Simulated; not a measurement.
**Charge state 0 of Rb_Sr in SrO (Fm-3m)**

One charge state (0) of a substitutional impurity in SrO (Fm-3m), run in a cell of 54 host atoms with 1 Sr taken out and 1 Rb put in.

Calculated with an electronic-structure code; plane-wave PAW DFT, r2SCAN; relaxation and single points of a defect supercell.

### 1. Set-up

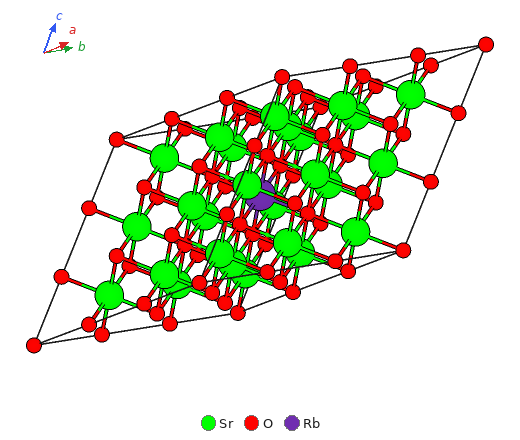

The cell as given, from a free direction (strontium green, oxygen red, rubidium purple). Bonds to atoms that aren't drawn are left out. Some periodic images of atoms are drawn too.

The cell holds 54 atoms: 26 Sr, 27 O and 1 Rb. Its edges and angles: a = 10.947 Å, b = 10.947 Å, c = 10.947 Å, α = 60.0°, β = 60.0°, γ = 60.0°. It derives from SrO (space group Fm-3m). Nearest the centre at fractional (0.500, 0.500, 0.500): Rb27 at 0.00 Å, O30 at 2.58 Å, O36 at 2.58 Å, O52 at 2.58 Å, O48 at 2.58 Å, O46 at 2.58 Å, O34 at 2.58 Å, Sr11 at 3.65 Å.

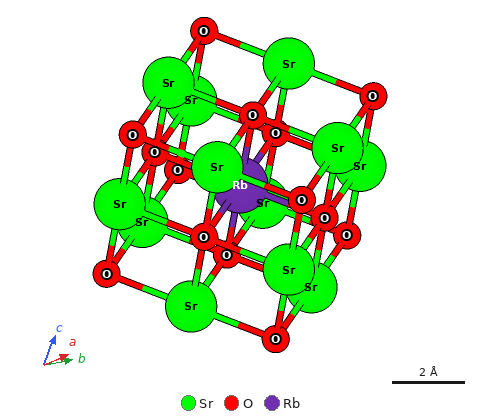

The atoms within 5 Å of the centre.

Coordinates:

```xyz
54
Lattice="0.0000 7.7404 7.7404 7.7404 0.0000 7.7404 7.7404 7.7404 0.0000" Properties=species:S:1:pos:R:3 pbc="T T T"
Sr    2.5801    2.5801    2.5801
O     0.0000    0.0000    0.0000
Sr    5.1603    5.1603    2.5801
O     2.5801    2.5801    0.0000
Sr    7.7404    7.7404    2.5801
O     5.1603    5.1603    0.0000
Sr    5.1603    2.5801    5.1603
O     2.5801    0.0000    2.5801
Sr    7.7404    5.1603    5.1603
O     5.1603    2.5801    2.5801
Sr   10.3205    7.7404    5.1603
O     7.7404    5.1603    2.5801
Sr    7.7404    2.5801    7.7404
O     5.1603    0.0000    5.1603
Sr   10.3205    5.1603    7.7404
O     7.7404    2.5801    5.1603
Sr   12.9007    7.7404    7.7404
O    10.3205    5.1603    5.1603
Sr    2.5801    5.1603    5.1603
O     0.0000    2.5801    2.5801
Sr    5.1603    7.7404    5.1603
O     2.5801    5.1603    2.5801
Sr    7.7404   10.3205    5.1603
O     5.1603    7.7404    2.5801
Sr    5.1603    5.1603    7.7404
O     2.5801    2.5801    5.1603
Rb    7.7404    7.7404    7.7404
O     5.1603    5.1603    5.1603
Sr   10.3205   10.3205    7.7404
O     7.7404    7.7404    5.1603
Sr    7.7404    5.1603   10.3205
O     5.1603    2.5801    7.7404
Sr   10.3205    7.7404   10.3205
O     7.7404    5.1603    7.7404
Sr   12.9007   10.3205   10.3205
O    10.3205    7.7404    7.7404
Sr    2.5801    7.7404    7.7404
O     0.0000    5.1603    5.1603
Sr    5.1603   10.3205    7.7404
O     2.5801    7.7404    5.1603
Sr    7.7404   12.9007    7.7404
O     5.1603   10.3205    5.1603
Sr    5.1603    7.7404   10.3205
O     2.5801    5.1603    7.7404
Sr    7.7404   10.3205   10.3205
O     5.1603    7.7404    7.7404
Sr   10.3205   12.9007   10.3205
O     7.7404   10.3205    7.7404
Sr    7.7404    7.7404   12.9007
O     5.1603    5.1603   10.3205
Sr   10.3205   10.3205   12.9007
O     7.7404    7.7404   10.3205
Sr   12.9007   12.9007   12.9007
O    10.3205   10.3205   10.3205
```

The host's dielectric constants go in as inputs: 3.86 for the electrons alone, 21.43 with the ions, computed on the host (DFPT, PBEsol, on the r2SCAN cell), and a cell off the functional's own equilibrium shifts the ionic part.

The cell's shortest repeat is 10.9 Å.

The run is spin-polarised, with the moment locked to 1 μB.

### 2. Geometry, r2SCAN

Each atom starts 0.05 Å or so off its site in a random direction: a symmetric start keeps its symmetry, and would miss off-centre moves and Jahn–Teller distortions. Forces are taken at one point at (¼, ¼, ¼). The electron count is odd, so at least one spin is unpaired; this run locks the moment at 1 μB.

q0_M1.relax/input.yaml

```yaml
crystal:
  lattice:
    - [0.0, 2.58013597, 2.58013597]
    - [2.58013597, 0.0, 2.58013597]
    - [2.58013597, 2.58013597, 0.0]
  atoms:
    - { symbol: Sr, position: [0.5, 0.5, 0.5] }
    - { symbol: O, position: [0.0, 0.0, 0.0] }
  supercell: [3, 3, 3]
  defects: [{ substitution: { at: 26, symbol: Rb } }]
basis:
  ecutwfc: 500
  xc_grid: 2
hamiltonian:
  xc: r2scan
  pseudopotentials: { kind: paw, paw: { folder: soft_1 } }
kpoints:
  mp_grid: { grid: [1, 1, 1], shift: [0.25, 0.25, 0.25] }
magnetization:
  spin_polarized: true
  initial_magnetization: 1
  spin_locking: { lock_magnetization: hard }
scf:
  occupations: { method: fixed }
  max_iter: 60
output:
  forces: true
  charged_corrections: { epsilon: 3.86, static_epsilon: 21.43 }
relax:
  f_tol: 0.02
  max_steps: 80
  random_displacement: { amplitude: 0.05, seed: 9391 }
checkpoint:
  write: "../q0_M1.relax.run"
  compress: false
  write_wavefunctions: true
  write_every: 100000
```

The run is started by

```sh
$ dft run input.yaml --threads 4 --pin off --max-ram 15073MiB --backend cpu --events-out ev --progress --plain --runs-dir out
```

Numbers of over 12 decimals in the logs are rounded to 6 here.

The log of the run:

```text
[... repeated set-up lines and file paths are left out, and long positions are rounded to six places ...]
Warning: This run holds its total moment fixed (magnetization.spin_locking.lock_magnetization: hard) and mixes its density by anderson or broyden (scf.mixing.algorithm, typed or taken by auto). [...]
Engine: dft, aarch64-unknown-linux-gnu
Pseudopotentials: kind: paw
Pseudopotential: Sr, paw, valence charge 10, recommended cutoff 500 eV (meta_gga), soft_1/Sr.paw
Pseudopotential: O, paw, valence charge 6, recommended cutoff 500 eV (meta_gga), soft_1/O.paw
Pseudopotential: Rb, paw, valence charge 9, recommended cutoff 500 eV (meta_gga), soft_1/Rb.paw
Functional definition: r2SCAN
  parameter k0 = 0.174
  parameter k1 = 0.065
  parameter a1 = 4.9479
  exchange = r2scan_x(k0 = k0, k1 = k1, a1 = a1)
  correlation = r2scan_c
Crystal: 54 atoms, lattice volume = 927.516 Å³
Basis set: ecut = 500 eV, 23505 PW (Γ), exchange–correlation on 160×160×160 points (8 copies of the dense FFT grid, shifted against one another)
Bands: 270, of which v1, the nominal top of the filled ones, is band 216 counted from 1 (215 counted from 0)
Symmetry: 1 space group operations
k-points: 1
Non-local potential: Sr, projectors of the file, l = 0: 3, l = 1: 2, l = 2: 2
Non-local potential: O, projectors of the file, l = 0: 2, l = 1: 2, l = 2: 1
Non-local potential: Rb, projectors of the file, l = 0: 3, l = 1: 2, l = 2: 2
PAW form: soft (Blöchl's): semilocal exchange-correlation on the pseudo side does not see the compensation charge
PAW frozen core: Sr, regenerated for the run's functional (the file was generated under x = pbe(κ = 0.804, μ = 0.219515), c = pbe(β = 0.066725))
PAW frozen core: O, regenerated for the run's functional (the file was generated under x = pbe(κ = 0.804, μ = 0.219515), c = pbe(β = 0.066725))
PAW frozen core: Rb, regenerated for the run's functional (the file was generated under x = pbe(κ = 0.804, μ = 0.219515), c = pbe(β = 0.066725))
PAW one-centre angular grid: Sr, 302 points (default); XC on 160 Gauss nodes
PAW one-centre angular grid: O, 302 points (default); XC on 160 Gauss nodes
PAW one-centre angular grid: Rb, 302 points (default); XC on 160 Gauss nodes
Initial density: superposition of atomic densities (chi_scale 0.1, normalization cell, long waves kept (reshape's long-wave potential 0.04 eV rms))
Starting moments: Σ|m| = 1 μB on 54 of 54 sites
Initial wavefunctions: pseudopotential atomic-orbital guess
Functional: x = r2scan, c = r2scan; τ floored in thin density (d = 2e-4 eV/Å³)
SCF iter   1: F=—  HF=-111147.689632 eV  |F-HF|=—  |Δ(HF+E_count)|=         —  Δρ=3.95e-2 (↑3.63e-2 ↓3.95e-2)  dr2=4.17e1  dr2_τ=4.81e-1  dr2_m=3.12e-1  M=1.000 μB ∫|m|=1.100 μB  β_m=1.20  ethr=3.10e-3  ⟨swp⟩=13.0  Hψ=2758  notcnv=0  defer=108
preconditioner: auto → Resta (q_TF=auto, 2.401 Å⁻¹)  ε∞=3.2  [insulator: Δε(μ)=0.088 eV  Ē_g=15.972 eV  n_scr=180 (ndim 8)  ℏωp=23.7 eV  f_vac=0.000  ε∞_Penn≈3.2]
spin=Collinear: Resta preconditioning applied to the charge; magnetization (m = ρ↑ − ρ↓) channel mixes plain (no charge-response kernel on spin).
SCF iter   2: F=—  HF=-111145.285292 eV  |F-HF|=—  |Δ(HF+E_count)|=    2.40e0  Δρ=2.23e-2 (↑1.63e-2 ↓2.23e-2)  dr2=1.19e1  dr2_τ=2.37e-1  dr2_m=6.23e-1  M=1.000 μB ∫|m|=1.262 μB  β_m=1.20  ethr=3.10e-3  ⟨swp⟩=4.0  Hψ=879  notcnv=0  defer=104  κ⁻¹=1.0e0(r=1)
SCF iter   3: F=—  HF=-111145.749011 eV  |F-HF|=—  |Δ(HF+E_count)|=   4.64e-1  Δρ=1.99e-2 (↑1.14e-2 ↓1.99e-2)  dr2=8.12e0  dr2_τ=1.24e-1  dr2_m=6.90e-1  M=1.000 μB ∫|m|=1.324 μB  β_m=1.20  ethr=2.77e-3  ⟨swp⟩=2.0  Hψ=674  notcnv=0  defer=102  κ⁻¹=3.9e-1(r=2)
SCF iter   4: F=—  HF=-111146.306623 eV  |F-HF|=—  |Δ(HF+E_count)|=   5.58e-1  Δρ=1.73e-2 (↑9.27e-3 ↓1.73e-2)  dr2=5.75e0  dr2_τ=9.22e-2  dr2_m=5.69e-1  M=1.000 μB ∫|m|=1.320 μB  β_m=1.20  ethr=1.88e-3  ⟨swp⟩=1.5  Hψ=511  notcnv=0  defer=102  κ⁻¹=2.0e-1(r=3)
SCF iter   5: F=—  HF=-111146.696497 eV  |F-HF|=—  |Δ(HF+E_count)|=   3.90e-1  Δρ=1.01e-2 (↑7.22e-3 ↓1.01e-2)  dr2=3.14e0  dr2_τ=2.66e-2  dr2_m=8.93e-2  M=1.000 μB ∫|m|=1.241 μB  β_m=1.20  ethr=1.33e-3  ⟨swp⟩=2.0  Hψ=510  notcnv=0  defer=102  κ⁻¹=1.1e-2(r=4)
SCF iter   6: F=—  HF=-111147.448989 eV  |F-HF|=—  |Δ(HF+E_count)|=   7.52e-1  Δρ=1.89e-2 (↑3.71e-3 ↓1.89e-2)  dr2=4.58e0  dr2_τ=9.42e-2  dr2_m=7.45e-1  M=1.000 μB ∫|m|=1.369 μB  β_m=1.20  ethr=7.30e-4  ⟨swp⟩=5.0  Hψ=867  notcnv=0  defer=103  κ⁻¹=4.0e-3(r=5)
SCF iter   7: F=—  HF=-111147.587313 eV  |F-HF|=—  |Δ(HF+E_count)|=   1.38e-1  Δρ=1.88e-2 (↑2.18e-3 ↓1.88e-2)  dr2=4.57e0  dr2_τ=8.12e-2  dr2_m=7.42e-1  M=1.000 μB ∫|m|=1.384 μB  β_m=1.20  ethr=7.30e-4  ⟨swp⟩=2.0  Hψ=659  notcnv=0  defer=104  κ⁻¹=4.0e-3(r=6)
SCF iter   8: F=—  HF=-111147.431597 eV  |F-HF|=—  |Δ(HF+E_count)|=   1.56e-1  Δρ=1.47e-2 (↑1.61e-3 ↓1.47e-2)  dr2=2.91e0  dr2_τ=4.56e-2  dr2_m=4.53e-1  M=1.000 μB ∫|m|=1.340 μB  β_m=1.20  ethr=7.30e-4  ⟨swp⟩=2.0  Hψ=593  notcnv=0  defer=102  κ⁻¹=1.9e-3(r=7)
SCF iter   9: F=—  HF=-111147.368314 eV  |F-HF|=—  |Δ(HF+E_count)|=   6.33e-2  Δρ=1.29e-2 (↑1.47e-3 ↓1.29e-2)  dr2=2.30e0  dr2_τ=3.50e-2  dr2_m=3.45e-1  M=1.000 μB ∫|m|=1.319 μB  β_m=1.20  ethr=6.75e-4  ⟨swp⟩=1.0  Hψ=444  notcnv=0  defer=102  κ⁻¹=2.2e-4(r=8)
SCF iter  10: F=—  HF=-111147.355411 eV  |F-HF|=—  |Δ(HF+E_count)|=   1.29e-2  Δρ=1.10e-2 (↑1.14e-3 ↓1.10e-2)  dr2=1.61e0  dr2_τ=2.53e-2  dr2_m=2.53e-1  M=1.000 μB ∫|m|=1.282 μB  β_m=1.20  ethr=5.34e-4  ⟨swp⟩=2.5  Hψ=540  notcnv=0  defer=106  κ⁻¹=1.4e-4(r=8)
SCF iter  11: F=—  HF=-111147.341188 eV  |F-HF|=—  |Δ(HF+E_count)|=   1.42e-2  Δρ=1.23e-2 (↑8.97e-4 ↓1.23e-2)  dr2=2.02e0  dr2_τ=3.14e-2  dr2_m=3.20e-1  M=1.000 μB ∫|m|=1.304 μB  β_m=1.20  ethr=3.74e-4  ⟨swp⟩=2.0  Hψ=517  notcnv=0  defer=104  κ⁻¹=1.3e-4(r=8)
SCF iter  12: F=—  HF=-111147.316304 eV  |F-HF|=—  |Δ(HF+E_count)|=   2.49e-2  Δρ=5.21e-3 (↑8.35e-4 ↓5.21e-3)  dr2=3.77e-1  dr2_τ=5.76e-3  dr2_m=5.50e-2  M=1.000 μB ∫|m|=1.215 μB  β_m=1.20  ethr=3.74e-4  ⟨swp⟩=1.0  Hψ=445  notcnv=0  defer=102  κ⁻¹=1.3e-4(r=8)
SCF iter  13: F=—  HF=-111147.342020 eV  |F-HF|=—  |Δ(HF+E_count)|=   2.57e-2  Δρ=1.14e-2 (↑6.56e-4 ↓1.14e-2)  dr2=1.75e0  dr2_τ=2.70e-2  dr2_m=2.74e-1  M=1.000 μB ∫|m|=1.296 μB  β_m=1.20  ethr=8.75e-5  ⟨swp⟩=2.5  Hψ=455  notcnv=0  defer=103  κ⁻¹=1.4e-4(r=8)
SCF iter  14: F=—  HF=-111147.326030 eV  |F-HF|=—  |Δ(HF+E_count)|=   1.60e-2  Δρ=6.66e-3 (↑2.12e-4 ↓6.66e-3)  dr2=5.86e-1  dr2_τ=9.10e-3  dr2_m=9.54e-2  M=1.000 μB ∫|m|=1.224 μB  β_m=1.20  ethr=8.75e-5  ⟨swp⟩=2.5  Hψ=525  notcnv=0  defer=105  κ⁻¹=5.5e-5(r=8)
[...]
SCF iter   9: F=—  HF=-111148.564064 eV  |F-HF|=—  |Δ(HF+E_count)|=   5.53e-5  Δρ=3.66e-5 (↑1.14e-5 ↓3.66e-5)  dr2=2.06e-5  dr2_τ=3.02e-7  dr2_m=2.56e-6  M=1.000 μB ∫|m|=1.220 μB  β_m=1.20  ethr=2.83e-8  ⟨swp⟩=1.0  Hψ=442  notcnv=0  defer=98  κ⁻¹=2.9e-5(r=8)
SCF iter  10: F=—  HF=-111148.565739 eV  |F-HF|=—  |Δ(HF+E_count)|=   1.67e-3  Δρ=2.50e-5 (↑7.28e-6 ↓2.50e-5)  dr2=9.77e-6  dr2_τ=1.46e-7  dr2_m=1.17e-6  M=1.000 μB ∫|m|=1.220 μB  β_m=1.20  ethr=4.79e-9  ⟨swp⟩=1.5  Hψ=552  notcnv=0  defer=98  κ⁻¹=4.0e-5(r=8)
SCF iter  11: F=—  HF=-111148.565739 eV  |F-HF|=—  |Δ(HF+E_count)|=   1.66e-7  Δρ=1.39e-5 (↑3.29e-6 ↓1.39e-5)  dr2=2.86e-6  dr2_τ=4.38e-8  dr2_m=3.25e-7  M=1.000 μB ∫|m|=1.220 μB  β_m=1.20  ethr=2.27e-9  ⟨swp⟩=1.0  Hψ=442  notcnv=0  defer=98  κ⁻¹=3.2e-5(r=8)
SCF iter  12: F=—  HF=-111148.565739 eV  |F-HF|=—  |Δ(HF+E_count)|=   3.44e-8  Δρ=4.96e-6 (↑1.95e-6 ↓4.96e-6)  dr2=3.52e-7  dr2_τ=5.44e-9  dr2_m=3.71e-8  M=1.000 μB ∫|m|=1.220 μB  β_m=1.20  ethr=6.63e-10  ⟨swp⟩=1.0  Hψ=442  notcnv=0  defer=98  κ⁻¹=7.0e-6(r=8)
SCF iter  13: F=—  HF=-111148.565739 eV  |F-HF|=—  |Δ(HF+E_count)|=   2.43e-8  Δρ=2.86e-6 (↑1.09e-6 ↓2.86e-6)  dr2=1.28e-7  dr2_τ=1.82e-9  dr2_m=1.19e-8  M=1.000 μB ∫|m|=1.220 μB  β_m=1.20  ethr=8.16e-11  ⟨swp⟩=1.5  Hψ=443  notcnv=0  defer=98  κ⁻¹=2.6e-6(r=8)
SCF iter  14: F=—  HF=-111148.565739 eV  |F-HF|=—  |Δ(HF+E_count)|=   6.77e-9  Δρ=1.64e-6 (↑6.21e-7 ↓1.64e-6)  dr2=3.85e-8  dr2_τ=6.49e-10  dr2_m=4.53e-9  M=1.000 μB ∫|m|=1.220 μB  β_m=1.20  ethr=2.32e-11  ⟨swp⟩=3.0  Hψ=1237  notcnv=0  κ⁻¹=2.0e-6(r=8)
SCF iter  15: F=—  HF=-111148.565739 eV  |F-HF|=—  |Δ(HF+E_count)|=   3.74e-9  Δρ=1.25e-6 (↑2.41e-7 ↓1.25e-6)  dr2=2.20e-8  dr2_τ=3.40e-10  dr2_m=2.98e-9  M=1.000 μB ∫|m|=1.220 μB  β_m=1.20  ethr=8.93e-12  ⟨swp⟩=3.0  Hψ=1157  notcnv=0  κ⁻¹=9.9e-7(r=8)
SCF iter  16: F=—  HF=-111148.565739 eV  |F-HF|=—  |Δ(HF+E_count)|=  3.64e-10  Δρ=1.15e-6 (↑1.61e-7 ↓1.15e-6)  dr2=1.73e-8  dr2_τ=2.87e-10  dr2_m=2.74e-9  M=1.000 μB ∫|m|=1.220 μB  β_m=1.20  ethr=5.11e-12  ⟨swp⟩=2.5  Hψ=990  notcnv=0  κ⁻¹=1.0e-5(r=8)
SCF iter  17: F=-111148.565739 eV  HF=-111148.565739 eV  |F-HF|=2.76e-10  |Δ(HF+E_count)|=  2.91e-11  Δρ=2.21e-7 (↑9.72e-8 ↓2.21e-7)  dr2=7.00e-10  dr2_τ=1.26e-11  dr2_m=7.52e-11  M=1.000 μB ∫|m|=1.220 μB  ethr=4.03e-12  ⟨swp⟩=2.0  Hψ=816  notcnv=0
SCF 4 converged in 17 iterations: F = -111148.565739 eV  dr2 = 7.00e-10
relax step   4: F+E_penalty+E_count = -111148.56573901 eV  Δ(F+E_penalty+E_count) = -2.721e-3 eV  max|allowed force component| = 1.180e-2 eV/Å  Δτ_max = 0.0087 Å  (17 SCF iters, accepted)
NSCF: frozen V_eff on 1 k-points
the band table was solved once a step of the walk had ended and its energy, with any forces and stress, was formed, with the checks that follow a solve (2853 applications of the Hamiltonian). They found nothing against the state; [...]
iter 1 solved again at ethr=1.00e-12 eV; its pass at ethr=3.10e-3 eV (dr2=9.09e-10 eV) is discarded
SCF iter   1: F=—  HF=-111148.565739 eV  |F-HF|=—  |Δ(HF+E_count)|=         —  Δρ=2.19e-7 (↑9.76e-8 ↓2.19e-7)  dr2=7.17e-10  dr2_τ=1.25e-11  dr2_m=7.24e-11  M=1.000 μB ∫|m|=1.220 μB  β_m=1.20  ethr=1.00e-12  ⟨swp⟩=2.0  Hψ=1926  notcnv=0
SCF iter   2: F=-111148.565739 eV  HF=-111148.565739 eV  |F-HF|=2.33e-10  |Δ(HF+E_count)|=  2.91e-11  Δρ=2.47e-7 (↑9.41e-8 ↓2.47e-7)  dr2=5.60e-10  dr2_τ=2.11e-11  dr2_m=1.74e-10  M=1.000 μB ∫|m|=1.220 μB  ethr=1.00e-12  ⟨swp⟩=2.0  Hψ=757  notcnv=0
SCF 5 converged in 2 iterations: F = -111148.565739 eV  dr2 = 5.60e-10
NSCF: frozen V_eff on 1 k-points
the band table was solved once a step of the walk had ended and its energy, with any forces and stress, was formed, with the checks that follow a solve (1933 applications of the Hamiltonian). They found nothing against the state; [...]
SCF converged after 2 iterations
Stability not checked: this state was not tested for a lower state beside it, because the mixer in use, unlike msr1, does not test its closes by its own steps (another_mixer; see scf.mixing.algorithm and scf.lower_state_search)
Magnetization: 1.0000 μB (216.0000 up, 215.0000 down)
Absolute magnetization: 1.2180 μB (∫|ρ↑−ρ↓|, with the PAW one-centre terms)
Spin contamination: 0.0037 ħ² per cell (⟨S²⟩ above its minimum at these occupations)
Per-site moments (μB) at R_I (Å): [(-0.00030645, 1.063729), (0.154847, 1.058575), (-0.000325161, 1.063051), [... 51 left out ...]
Free energy (F): -111148.565739 eV
Harris-Foulkes:  -111148.565739 eV  (|F-HF|=2.33e-10)
Internal energy: -111148.565739 eV  (E = F + TS)
E sigma→0 (E₀):  -111148.565739 eV
Fermi energy:    7.460145 (↑ 7.363906, ↓ 7.460145) eV
--- Per-component energies (eV) ---
  E_band       = -1901.225890
  E_kinetic    = 10902.246696
  E_local      = -23869.562158  (includes V_loc(G=0)·N_el)
  E_nonlocal   = 7631.349840
  E_hartree    = 6401.378878
  E_xc         = -6381.388085
  E_vxc        = -7418.631078  (∫ρ·V_xc dr)
  E_paw        = -77587.231236  (= ΣΔE_a)
  E_vpaw       = -2375.080553  (= ΣTr[D̂ρ^β])
  E_aug_tail   = 0.007325  (compensation charges beyond the density's cutoff)
  E_vtau       = 425.686282  (kinetic-family band-sum trace: ∫τ·v_τ [+ j·A + Jᵃ·Aᵃ] dr)
  E_ewald      = -28240.560720
  E_core_change = -4.806279  (= ΣΔE_core)
  E_smearing   = -0.000000  (= −TS)
  E_closure    = 0.000000  (closes the sum)
  Σ components = -111148.565739   (vs F -111148.565739, Δ=0.00e0)
--- Forces (eV/Å), atoms counted from 1 ---
  atom   1  Sr    -0.00298275     0.00313382    -0.00773817
  atom   2  O     -0.00165179    -0.00001956     0.00312007
  [... 6 atoms left out ...]
  atom   9  Sr     0.00087383    -0.00221908    -0.00005335
  [... 1 atom left out ...]
  atom  11  Sr     0.00106932    -0.00318104    -0.00107728
  [... 3 atoms left out ...]
  atom  15  Sr     0.00427470    -0.00812452     0.00416726
  [... 11 atoms left out ...]
  atom  27  Rb     0.00051784    -0.00099919     0.00052890
  [... 2 atoms left out ...]
  atom  30  O      0.00442632    -0.00088251    -0.00036247
  [... 3 atoms left out ...]
  atom  34  O     -0.00572655     0.01180397    -0.00116999
  [... 1 atom left out ...]
  atom  36  O     -0.00294789     0.00598470    -0.00167117
  [... 9 atoms left out ...]
  atom  46  O      0.00600401    -0.00350148     0.00324250
  [... 1 atom left out ...]
  atom  48  O      0.00401795    -0.01076351     0.00097883
  [... 3 atoms left out ...]
  atom  52  O     -0.00136947     0.00180239    -0.00314330
  [... 2 atoms left out ...]
  max |Σ_I F_I| component: 3.06e-3 eV/Å
--- Band table (eV) ---
  k-point 0 ↑: bands = ["-25.8987", "-25.8515", "-25.8317", "-25.8236", [... 262 left out ...] "15.5260", "15.5385", "15.5458", "15.5487"]
  k-point 0 ↓: bands = ["-25.8996", "-25.8526", "-25.8331", "-25.8246", [... 262 left out ...] "15.5323", "15.5481", "15.5552", "15.5562"]
--- Relaxed structure (4 steps of the walk, 4 accepted, 0 SCFs on fresh bases) ---
  F+E_penalty+E_count = -111148.56573901 eV   max|allowed force component| = 1.180e-2 eV/Å
  atoms:
    - { symbol: Sr, position: [0.166194, 0.166921, 0.167071] }
    - { symbol: O, position: [-0.000467, 0.000263, 0.000596] }
    [... 6 atoms left out ...]
    - { symbol: Sr, position: [0.166399, 0.499987, 0.500864] }
    [... 1 atom left out ...]
    - { symbol: Sr, position: [0.166574, 0.500251, 0.833668] }
    [... 3 atoms left out ...]
    - { symbol: Sr, position: [0.166374, 0.833489, 0.500931] }
    [... 11 atoms left out ...]
    - { symbol: Rb, position: [0.499641, 0.500274, 0.500564] }
    [... 2 atoms left out ...]
    - { symbol: O, position: [0.321852, 0.322568, 0.678287] }
    [... 3 atoms left out ...]
    - { symbol: O, position: [0.321573, 0.678257, 0.322569] }
    [... 1 atom left out ...]
    - { symbol: O, position: [0.321781, 0.678027, 0.678343] }
    [... 9 atoms left out ...]
    - { symbol: O, position: [0.677407, 0.322534, 0.322769] }
    [... 1 atom left out ...]
    - { symbol: O, position: [0.677663, 0.322400, 0.678509] }
    [... 3 atoms left out ...]
    - { symbol: O, position: [0.677398, 0.677974, 0.322765] }
    [... 2 atoms left out ...]
```

It took 5.4 min on 4 threads of Arm Neoverse V1, shared host; peak memory 3.8 GiB; 21 min of CPU time.

(Continued in part 2 of 2.)

[Logs are printed without paths, hosts, clocks, repeated set-up lines and the standing remarks that a program may print on its own settings, such as how far it seeks lower states.]

[Hosts, paths, dates, database ids (printed as entryN), source tags and the programs' standing remarks are cut or masked in the printed files.]

[A defect's name tells the site on which it was built; relaxed atoms can leave that site.]

[For some hosts the program warned that the k-mesh of the response run may be too coarse for force constants and the static dielectric constant; such warnings are not shown here.]
